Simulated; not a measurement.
**ZnSbO2: from a guess to a relaxed structure**

The task: take a trial cell of ZnSbO2 to zero force and stress.

Method: DFT PBE, scalar-relativistic, plane waves, PAW.

**1. The system as given**

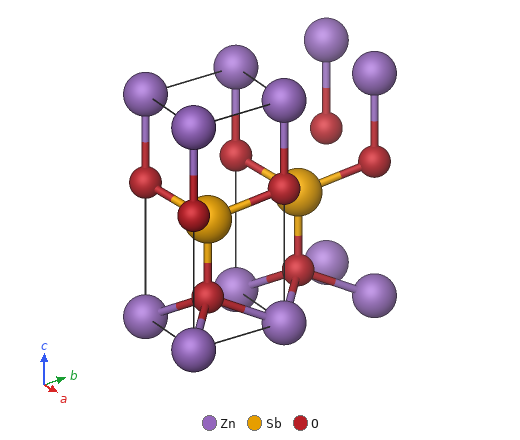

The starting structure, seen slightly off an axis (zinc purple, antimony amber, oxygen red). 1×2×1 cells are drawn. Atoms on the faces are drawn again on the opposite ones.

As a file:

```cif
data_structure
_symmetry_space_group_name_H-M 'P3m1'
_symmetry_Int_Tables_number 156
_cell_length_a 3.3684
_cell_length_b 3.3684
_cell_length_c 5.5011
_cell_angle_alpha 90.000
_cell_angle_beta 90.000
_cell_angle_gamma 120.000
_cell_volume 54.05
loop_
_atom_site_label
_atom_site_type_symbol
_atom_site_symmetry_multiplicity
_atom_site_Wyckoff_symbol
_atom_site_fract_x
_atom_site_fract_y
_atom_site_fract_z
_atom_site_occupancy
Zn1 Zn 1 a 0.00000 0.00000 0.99840 1
Sb1 Sb 1 c 0.66667 0.33333 0.49536 1
O1 O 1 c 0.66667 0.33333 0.14562 1
O2 O 1 a 0.00000 0.00000 0.60222 1
```

The cell is invented: species swapped into a database cell of InGaN2 (P3m1, No. 156), with Zn on the In sites, Sb on the Ga sites and O on the N sites. The dimensions are guesses.

**2. A first look at the guess**

The input, input.yaml:

```yaml
crystal:
  lattice:
    - [3.36836619, 0.0, 0.0]
    - [-1.68418309, 2.91709069, 0.0]
    - [0.0, 0.0, 5.50111207]
  atoms:
    - { symbol: Zn, position: [0.0, 0.0, 0.998402] }
    - { symbol: Sb, position: [0.66666667, 0.33333333, 0.49535599] }
    - { symbol: O, position: [0.66666667, 0.33333333, 0.14561699] }
    - { symbol: O, position: [0.0, 0.0, 0.60222399] }
basis:
  ecutwfc: 420
kpoints:
  mp_grid: { grid: [6, 6, 4] }
hamiltonian:
  xc: pbe
scf:
  occupations: { method: gaussian, width: 0.1 }
  lower_state_search: "off"
output:
  forces: true
  stress: true
  eigenvalues: true
```

On the command line:

```console
> dft run input.yaml --threads 1 --pin off --max-ram 2560MiB --backend cpu --events-out ev --progress --plain --runs-dir out
```

Further runs follow: rough relaxation on the coarse mesh; relaxation on the finer mesh.

Before running it: what results should come out? Wanted: conventional cell; volume; energy over the elements; gap on the mesh.

**Answer**, as computed:

| quantity | value |
| --- | --- |
| symmetry at the end (tolerance 0.05 Å) | space group P3m1 (No. 156) |
| conventional cell | a = 3.243 Å, b = 3.243 Å, c = 6.487 Å, α = 90.00°, β = 90.00°, γ = 120.00° |
| volume | 14.78 Å³/atom |
| energy over the elements (uncorrected; H, N, O, F and Cl as molecules) | -0.93 eV/atom |
| gap on the mesh | none (metal) |

What this shows: The space group P3m1 (No. 156) is kept, and the volume per atom grows by 9.3 % from the first guess. It lies below the elements, which doesn't yet make it stable: competing phases were not computed in this session. No finished test with a distortion of lower symmetry is shown, so the end may be a saddle point. The runs treat Sb without spin-orbit coupling. The final runs have no spin polarisation, so no magnetic state was tried and one may lie lower.

Wall-clock times with 4 atoms in the input, where recorded: PBE single point, 3 s; PBE cell relaxation (2 runs), 48 s to 2.1 min each. They ran on one thread of Intel Xeon at 2.7 GHz. The times give a sense of scale, and aren't a controlled comparison. The hosts were shared, so the times are rough. The program was a development build.
